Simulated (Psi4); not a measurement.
# C2H3Cl (SMILES C=CCl): a chain of runs

Aim: a structure relaxation (r2SCAN-3c/def2-mTZVPP), then vibrational wavenumbers, then the energy (CCSD(T)/cc-pVDZ) of C2H3Cl. 

The results are computed with Psi4 1.11.

**The experiment to reproduce.**

NIST CCCBDB quotes, for the gas: dipole moment 1.45 D.

The runs below are set against these values where they give the same quantity.

## 1. Starting point

The species is C2H3Cl (6 atoms), meant as a singlet with charge 0. SMILES: `C=CCl`. All atoms were displaced at random from a relaxed shape. The run starts from this shape.

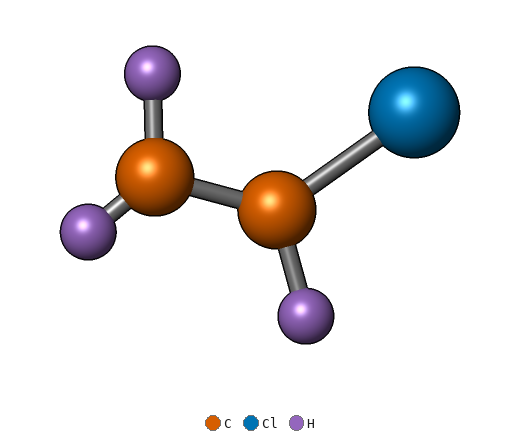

Viewed from a chosen angle; carbon orange, chlorine blue, hydrogen purple.

## 2. A structure relaxation at r2SCAN-3c/def2-mTZVPP (density fitting) (run 1)

File c2h3cl.py:

```python
import psi4

psi4.set_memory(1600000000)
psi4.set_num_threads(1)
psi4.set_output_file('run.log', False)

mol = psi4.geometry("""
C
C 1 1.350516
Cl 2 1.780846 1 129.77855
H 1 1.09158 2 105.18083 3 9.3795
H 1 0.909097 4 128.26397 2 -166.65867
H 2 1.159659 1 119.44477 5 -12.79606
units angstrom
symmetry c1
""")

psi4.set_options({
    'geom_maxiter': 60,
})

e_tot = psi4.optimize("r2scan-3c", molecule=mol)
print('E =', round(e_tot, 9))
mol.save_xyz_file('final.xyz', False)
```

Command:

```bash
$ python c2h3cl.py
```

run.log:

```text
-----------------------------------------

    			 OPTKING 3.0: for geometry optimizations

    			        with contributions from

    			-----------------------------------------

		 -- Optimization Parameters --
	GEOM_MAXITER                   =              60
	ALG_GEOM_MAXITER               =              50
	PRINT                          =               1
	OPT_TYPE                       =             MIN
	STEP_TYPE                      =             RFO
	PROGRAM                        =            PSI4
	STEEPEST_DESCENT_TYPE          =         OVERLAP
	CONJUGATE_GRADIENT_TYPE        =        FLETCHER
	OPT_COORDINATES                =        INTERNAL
	RFO_FOLLOW_ROOT                =           False
	RFO_ROOT                       =               0
	ACCEPT_SYMMETRY_BREAKING       =           False
	DYNAMIC_LVL                    =               0
	DYNAMIC_LVL_MAX                =               0
	IRC_STEP_SIZE                  =             0.2
	IRC_DIRECTION                  =         FORWARD
	IRC_POINTS                     =              20
	IRC_MODE                       =          NORMAL
	IRC_CONVERGENCE                =            -0.7
	INTRAFRAG_STEP_LIMIT           =             0.5
	INTRAFRAG_STEP_LIMIT_MIN       =           0.001
	INTRAFRAG_STEP_LIMIT_MAX       =             1.0
	INTERFRAG_STEP_LIMIT           =             0.5
	INTERFRAG_STEP_LIMIT_MIN       =           0.001
	INTERFRAG_STEP_LIMIT_MAX       =             1.0
	ENSURE_BT_CONVERGENCE          =           False
	SIMPLE_STEP_SCALING            =           False
	CONSECUTIVE_BACKSTEPS          =               0
	RFO_NORMALIZATION_MAX          =             100
	RSRFO_ALPHA_MAX                =     100000000.0
	PRINT_TRAJECTORY_XYZ_FILE      =           False
	WRITE_TRAJECTORY               =           False
	FROZEN_DISTANCE                =
	FROZEN_BEND                    =
gradient() will perform analytic gradient computation.

   => Loading Basis Set <=

    Name: DEF2-MTZVPP
    Role: ORBITAL
    Keyword: BASIS

   => R2SCAN3C: Empirical Dispersion <=

        a1 =       0.420000
        a2 =       5.650000
       alp =      16.000000
        s6 =       1.000000
        s8 =       0.000000
        s9 =       2.000000
        ga =       2.000000
        gc =       1.000000
        wf =       6.000000

         ---------------------------------------------------------
                                   SCF
                              RKS Reference
                        1 Threads,   1525 MiB Core
         ---------------------------------------------------------

  ==> Geometry <==

    Molecular point group: c1
    Full point group: C1

    Geometry (in Angstrom), charge = 0, multiplicity = 1:

       Center              X                  Y                   Z               Mass
    ------------   -----------------  -----------------  -----------------  -----------------
         C            0.000835936364     0.760647666883    -1.684033052956    12.000000000000
         C            0.000835936364     0.760647666883    -0.333517052956    12.000000000000
         CL           0.000835936364    -0.607973638786     0.805907449759    34.968852682000
         H           -0.170854190860    -0.278756159978    -1.969881056836     1.007825032230
         H           -0.043479751663     1.503013084947    -2.206897338661     1.007825032230
         H            0.165422468073     1.757011160233     0.236553169893     1.007825032230

  Running in c1 symmetry.

  Rotational constants: A =      2.11292  B =      0.18456  C =      0.16983 [cm^-1]
  Rotational constants: A =  63343.83800  B =   5532.91285  C =   5091.32668 [MHz]
  Nuclear repulsion =   87.252060554111651

  Charge       = 0
  Multiplicity = 1
  Electrons    = 32
  Nalpha       = 16
  Nbeta        = 16

  ==> Algorithm <==

  SCF Algorithm Type is DF.
  DIIS enabled.
  MOM disabled.
  Fractional occupation disabled.
  Guess Type is SAD.
  Energy threshold   = 1.00e-08
  Density threshold  = 1.00e-08
  Integral threshold = 1.00e-12

  ==> Primary Basis <==

  Basis Set: DEF2-MTZVPP
    Blend: DEF2-MTZVPP
    Number of shells: 38
    Number of basis functions: 80
    Number of Cartesian functions: 84
    Spherical Harmonics?: true
    Max angular momentum: 2

  ==> DFT Potential <==

   => LibXC <=

    Version 7.1.2

   => Composite Functional: R2SCAN3C <=

    Deriv               =              1
    GGA                 =           TRUE
    Meta                =           TRUE

    Exchange Hybrid     =          FALSE
    MP2 Hybrid          =          FALSE

   => Exchange Functionals <=

    1.0000   XC_MGGA_X_R2SCAN

   => Correlation Functionals <=

    1.0000   XC_MGGA_C_R2SCAN

   => LibXC Density Thresholds  <==

    XC_MGGA_C_R2SCAN:  1.00E-15
    XC_MGGA_X_R2SCAN:  1.00E-11

   => Molecular Quadrature <=

    Radial Scheme          =       TREUTLER
    Pruning Scheme         =           NONE
    Nuclear Scheme         =       TREUTLER

    Blocking Scheme        =         OCTREE
    BS radius alpha        =              1
    Pruning alpha          =              1
    Radial Points          =             75
    Spherical Points       =            302
    Total Points           =         129318
    Total Blocks           =           1040
    Max Points             =            256
    Max Functions          =             79
    Weights Tolerance      =       1.00E-15

   => Loading Basis Set <=

[... 92 lines left out ...]
	Measures of convergence in internal coordinates in au.
[... 114 lines left out ...]
	Current energy:      -538.1356865567
[... 39 lines left out ...]
	   Step    Total Energy     Delta E     Max Force     RMS Force      Max Disp      RMS Disp
[... 142 lines left out ...]
	                                 ==> Convergence Check <==
[... 8 lines left out ...]
	  Convergence Criteria     1.00e-06 *    3.00e-04 *             o    1.20e-03 *             o
[... 142 lines left out ...]
	Measures of convergence in internal coordinates in au.
[... 123 lines left out ...]
	Current energy:      -538.1391614592
[... 39 lines left out ...]
	   Step    Total Energy     Delta E     Max Force     RMS Force      Max Disp      RMS Disp
[... 142 lines left out ...]
	                                 ==> Convergence Check <==
[... 8 lines left out ...]
	  Convergence Criteria     1.00e-06 *    3.00e-04 *             o    1.20e-03 *             o
[... 142 lines left out ...]
	Measures of convergence in internal coordinates in au.
[... 11 lines left out ...]
	                      ===> Final Convergence Report <===
[... 37 lines left out ...]
   @DF-RKS iter   2:  -538.13915891004694    1.46060e-06   2.56450e-05 DIIS
[... 2 lines left out ...]
   @DF-RKS iter   5:  -538.13916145795690   -6.95002e-09   6.25284e-07 DIIS
[... 2 lines left out ...]
   @DF-RKS iter   8:  -538.13916145924088   -1.36424e-12   4.80547e-09 DIIS
[... 34 lines left out ...]
  @DF-RKS Final Energy:  -538.13916145924088
[... 5 lines left out ...]
    Two-Electron Energy =                 328.3270282777830289
[... 2 lines left out ...]
    VV10 Nonlocal Energy =                  0.0000000000000000
[... 16 lines left out ...]
 Dipole Y            :         -3.2696031            3.7574762            0.4878730
[... 153 lines left out ...]
	                                 ==> Convergence Check <==
[... 8 lines left out ...]
	  Convergence Criteria     1.00e-06 *    3.00e-04 *             o    1.20e-03 *             o
[... 210 lines left out ...]
   @DF-RKS iter   0:  -538.13924718740464   -5.38139e+02   5.14819e-05
[... 2 lines left out ...]
   @DF-RKS iter   3:  -538.13916961891221   -2.52911e-06   1.11893e-06 DIIS
[... 2 lines left out ...]
   @DF-RKS iter   6:  -538.13916962411292   -2.25100e-11   4.12710e-08 DIIS
[... 29 lines left out ...]
    Final Occupation by Irrep:
[... 10 lines left out ...]
    One-Electron Energy =                -914.7775066708841223
[... 2 lines left out ...]
    Empirical Dispersion Energy =           0.0022634397952076
[... 16 lines left out ...]
 Dipole X            :         -0.0001917            0.0002816            0.0000898
[... 104 lines left out ...]
    Weights Tolerance      =       1.00E-15
[... 56 lines left out ...]
	   Step    Total Energy     Delta E     Max Force     RMS Force      Max Disp      RMS Disp
[... 210 lines left out ...]
                           Total Energy        Delta E     RMS |[F,P]|
[... 3 lines left out ...]
   @DF-RKS iter   2:  -538.13917026947502    1.18540e-07   6.77655e-06 DIIS
[... 2 lines left out ...]
   @DF-RKS iter   5:  -538.13917044993798   -8.39464e-10   5.88226e-08 DIIS
[... 2 lines left out ...]
  Energy and wave function converged.
[... 37 lines left out ...]
    Nuclear Repulsion Energy =             88.3902024390077656
[... 2 lines left out ...]
    DFT Exchange-Correlation Energy =     -40.0924764053322491
[... 2 lines left out ...]
    Total Energy =                       -538.1391704499504840
[... 16 lines left out ...]
 Dipole Z            :          3.9031705           -4.2611417           -0.3579712
[... 2 lines left out ...]
 ------------------------------------------------------------------------------------

	total time  =          3 seconds =       0.05 minutes

         ------------------------------------------------------------
                                   SCF GRAD
         ------------------------------------------------------------

  ==> Geometry <==

    Molecular point group: c1
    Full point group: C1

    Geometry (in Angstrom), charge = 0, multiplicity = 1:

       Center              X                  Y                   Z               Mass
    ------------   -----------------  -----------------  -----------------  -----------------
         C           -0.000000912673     0.812778934405    -1.554917185727    12.000000000000
         C           -0.000000912673     0.812778934405    -0.231742992347    12.000000000000
         CL          -0.000000912673    -0.654917520024     0.723746684164    34.968852682000
         H            0.000014425164    -0.101457017549    -2.136614332815     1.007825032230
         H            0.000012773166     1.761234947760    -2.081184281888     1.007825032230
         H            0.000026203082     1.708882047742     0.379166990160     1.007825032230

  Nuclear repulsion =   88.390202439007751

  ==> Basis Set <==

  Basis Set: DEF2-MTZVPP
    Blend: DEF2-MTZVPP
    Number of shells: 38
    Number of basis functions: 80
    Number of Cartesian functions: 84
    Spherical Harmonics?: true
    Max angular momentum: 2

  ==> DFJKGrad: Density-Fitted SCF Gradients <==

    Gradient:                    1
    J tasked:                  Yes
    K tasked:                   No
    wK tasked:                  No
    Integrals threads:           1
    Memory [MiB]:             1144
    Schwarz Cutoff:          1E-12
    Fitting Condition:       1E-10

   => Auxiliary Basis Set <=

  Basis Set: (DEF2-MTZVPP AUX)
    Blend: DEF2-UNIVERSAL-JKFIT
    Number of shells: 106
    Number of basis functions: 332
    Number of Cartesian functions: 393
    Spherical Harmonics?: true
    Max angular momentum: 4

  ==> DFT Potential <==

   => LibXC <=

    Version 7.1.2

   => Composite Functional: R2SCAN3C <=

    Deriv               =              1
    GGA                 =           TRUE
    Meta                =           TRUE

    Exchange Hybrid     =          FALSE
    MP2 Hybrid          =          FALSE

   => Exchange Functionals <=

    1.0000   XC_MGGA_X_R2SCAN

   => Correlation Functionals <=

    1.0000   XC_MGGA_C_R2SCAN

   => LibXC Density Thresholds  <==

    XC_MGGA_C_R2SCAN:  1.00E-15
    XC_MGGA_X_R2SCAN:  1.00E-11

   => Molecular Quadrature <=

    Radial Scheme          =       TREUTLER
    Pruning Scheme         =           NONE
    Nuclear Scheme         =       TREUTLER

    Blocking Scheme        =         OCTREE
    BS radius alpha        =              1
    Pruning alpha          =              1
    Radial Points          =             75
    Spherical Points       =            302
    Total Points           =         129356
    Total Blocks           =           1039
    Max Points             =            256
    Max Functions          =             78
    Weights Tolerance      =       1.00E-15

  -Total Gradient:
     Atom            X                  Y                   Z
    ------   -----------------  -----------------  -----------------
       1       -0.000001457317     0.000197973189    -0.000053849951
       2       -0.000001639092     0.000075742569    -0.000083039389
       3        0.000000214249     0.000108633305    -0.000016931179
       4        0.000001249976     0.000042895402    -0.000064106186
       5        0.000000294572    -0.000083494916    -0.000019068388
       6        0.000001317281     0.000097117534    -0.000062978398

	total time  =          1 seconds =       0.02 minutes

    			-----------------------------------------

    			 OPTKING 3.0: for geometry optimizations

    			        with contributions from

    			-----------------------------------------

	                            ===> Fragment 1 <==

	 Z (Atomic Numbers)          Masses                          Geom
	       6.000000            12.000000         -0.00000172  1.53592959 -2.93836763
	       6.000000            12.000000         -0.00000172  1.53592959 -0.43793079
	      17.000000            34.968853         -0.00000172 -1.23761475  1.36768302
	       1.000000             1.007825          0.00002726 -0.19172598 -4.03761592
	       1.000000             1.007825          0.00002414  3.32825169 -3.93286831
	       1.000000             1.007825          0.00004952  3.22931905  0.71652177

	 - Coordinate -           - BOHR/RAD -       - ANG/DEG -
	 R(1,2)           =         2.500437           1.323174
	 R(1,4)           =         2.047716           1.083605
	 R(1,5)           =         2.049744           1.084678
[... 11 lines of this table left out ...]
	 D(5,1,2,6)       =        -0.000016          -0.000907

	        --- Internal Coordinate Step in ANG or DEG, aJ/ANG or AJ/DEG ---
	-------------------------------------------------------------------------------
	           Coordinate      Previous         Force          Change          New
	           ----------      --------        ------          ------        ------
	               R(1,2)       1.32317        0.00016        0.00002       1.32319
	               R(1,4)       1.08360       -0.00016       -0.00003       1.08358
	               R(1,5)       1.08468        0.00115        0.00018       1.08485
[... 11 lines of this table left out ...]
	           D(5,1,2,6)      -0.00091        0.00000        0.00288       0.00197
	-------------------------------------------------------------------------------

	                                 ==> Convergence Check <==

	Measures of convergence in internal coordinates in au.

	Criteria marked as inactive (o), active & met (*), and active & unmet ( ).

	----------------------------------------------------------------------------------------------
	   Step    Total Energy     Delta E     Max Force     RMS Force      Max Disp      RMS Disp
	----------------------------------------------------------------------------------------------
	  Convergence Criteria     1.00e-06 *    3.00e-04 *             o    1.20e-03 *             o
	----------------------------------------------------------------------------------------------
	     7    -538.13917045   -8.26e-07 *    1.40e-04 *    3.84e-05 o    3.34e-04 *    1.10e-04 o  ~
	----------------------------------------------------------------------------------------------

Next Geometry in Ang
	Fragment 1 (Ang)

	    C   0.0000089160   0.8127497817  -1.5549263794
	    C   0.0000114761   0.8127842009  -0.2317349843
	   Cl   0.0000100567  -0.6549476468   0.7236811823
	    H  -0.0000104284  -0.1015446747  -2.1364813031
	    H   0.0000289199   1.7613778308  -2.0812472720
	    H   0.0000017232   1.7088808349   0.3791636381

    Final optimized geometry and variables:
    Molecular point group: c1
    Full point group: C1

    Geometry (in Angstrom), charge = 0, multiplicity = 1:

    C
    C             1    1.323174
    CL            2    1.751312      1  123.064656
    H             1    1.083605      2  122.467206      3   -0.000961
    H             1    1.084678      4  118.508339      2  179.998221
    H             2    1.084533      1  124.283847      5   -0.000907
```

On the terminal:

```text
Optimizer: Optimization complete!
E = -538.13917045
```

Run time: 36 s. Hardware: 1 thread of Intel Xeon 6975P-C (Granite Rapids), shared host; peak memory 0.93 GiB.

Steps, from the record of the run:

| step | energy from the first frame kept (eV) | largest force (eV/Å) |
| --- | --- | --- |
| 0 | 0.0000 | 13.5805 |
| 1 | -1.0748 | 2.6001 |
| 2 | -1.1627 | 0.7797 |
| 3 | -1.1687 | 0.2633 |
| 4 | -1.1694 | 0.0904 |
| 5 | -1.1696 | 0.0409 |
| 6 | -1.1697 | 0.0105 |

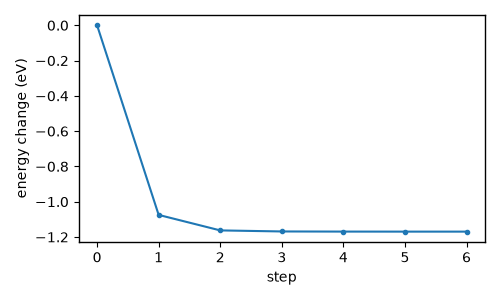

Energy along the run.

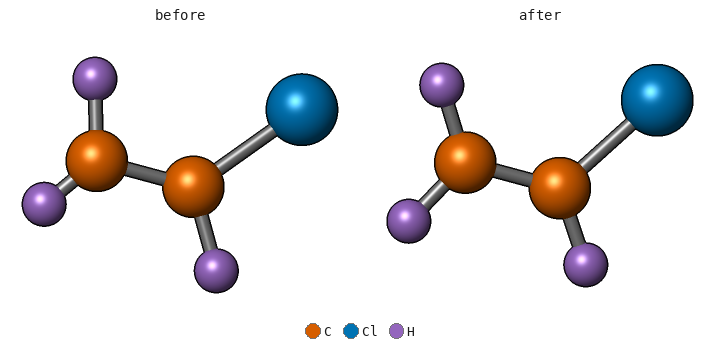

Before and after, at one scale.

After the run. Bond lengths: C1–C2 1.323 Å, C2–Cl3 1.751 Å, C1–H4 1.084 Å, C1–H5 1.085 Å, C2–H6 1.085 Å. Angles: C1–C2–Cl3 123.1°, C1–C2–H6 124.3°, Cl3–C2–H6 112.7°, C2–C1–H4 122.5°, C2–C1–H5 119.0°, H4–C1–H5 118.5°.

(Continued in part 2 of 2.)
